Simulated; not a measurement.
# Real and imaginary parts of ε for CaO

Lime (CaO) in the cubic space group Fm3̄m, a = 4.813 Å. The run used PBE, from independent transitions between the bands, on a mesh of 8 × 8 × 8 k-points, with Gaussian lines of 0.47 eV full width.

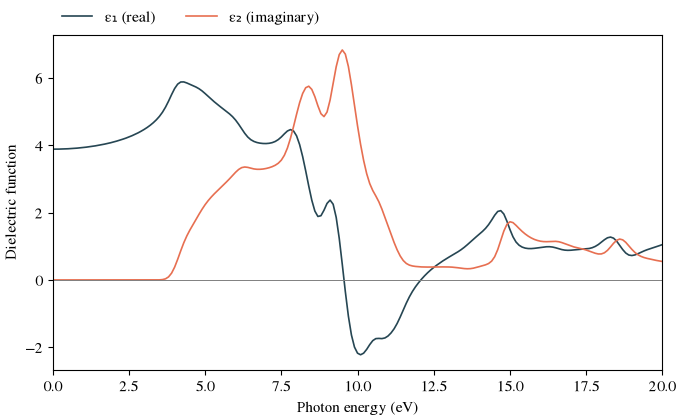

The curve of ε₁ starts from ε∞ = 3.89, which gives a refractive index of 1.97 for light well below the gap. ε₂ is largest at 9.5 eV, where it reaches 6.84, with further clear peaks at 8.4, 15.0 and 18.6 eV. Between 9.6 and 12.1 eV ε₁ is negative; at normal incidence a surface reflects 28 to 56 % of that light. The smallest vertical gap on the mesh is 4.03 eV.

Weak waves in the curves can still stem from the k-mesh. The attraction between electron and hole is left out; with a gap this wide it binds excitons that shape the first part of a measured spectrum. Local fields are left out too. The smallest gap of all, 3.66 eV on the mesh, is indirect; the weak absorption that sets in there needs phonons and is missing here. PBE as a rule gives too small gaps, so direct absorption probably starts at a higher energy in the real crystal.

Unless a measurement is named, the values are calculated.

Measured cost: 0.92 s on 16 threads of Arm Neoverse V2, shared host (SCF and optical response, PBE, CaO, 2 atoms, k-mesh 8×8×8, cutoff 420 eV, dense mesh 8×8×8).
